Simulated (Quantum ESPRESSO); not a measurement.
# The K absorption edge of Mg, by direction of the field

Mg in the tetragonal space group I4/mmm, with a = 3.672 Å and c = 3.359 Å. Nearest to the absorbing atom are 14 Mg at 3.09 to 3.67 Å. The Mg K edge was computed with LDA in Quantum ESPRESSO's XSpectra, from dipole transitions into the empty bands. One of the 8 atoms of the repeated cell carries a core hole, and the excited electron sits in the lowest empty state. Each line is drawn as a Lorentzian of 0.4 eV half width that widens to 1.75 eV at 25 eV.

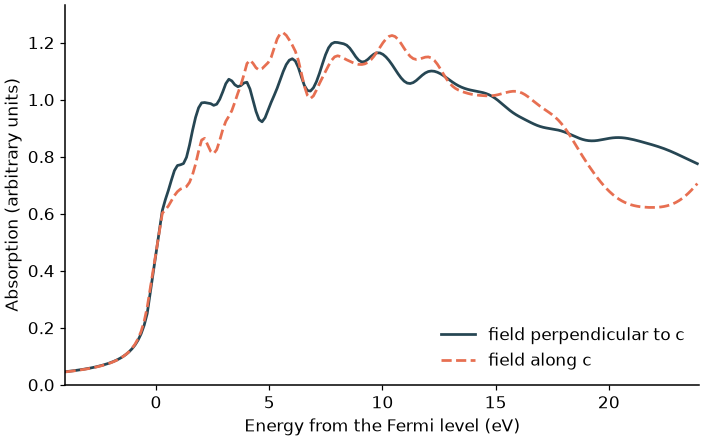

The highest maximum belongs to the field along c, at 5.6 eV; the curve for the field perpendicular to c peaks at 7.9 eV with 97 % of that height. The 1s level is round, so the dependence on direction comes from the empty p states alone. With holes 6.2 Å apart the shape may not be converged with the size of the cell. This is not the usual form of Mg, which has the space group P6₃/mmc.

Wall times of the underlying runs (LDA, Mg, cutoff 40 Ry), all on 4 MPI ranks of Arm Neoverse V1, shared host:

| program | run | atoms | k-mesh | core hole | wall time |
| --- | --- | --- | --- | --- | --- |
| Quantum ESPRESSO's pw.x | SCF | 1 | 11×11×11 | – | 2 s |
| Quantum ESPRESSO's pw.x | SCF | 8 | 5×5×5 | XCH | 14 s |
| Quantum ESPRESSO's xspectra.x | absorption spectrum | 8 | 6×6×6 | XCH | 4.1 min |

Each time is that of one step. Some steps read the files of earlier runs, which need not all be listed here.

[This study's Quantum ESPRESSO runs used version 7.5.]
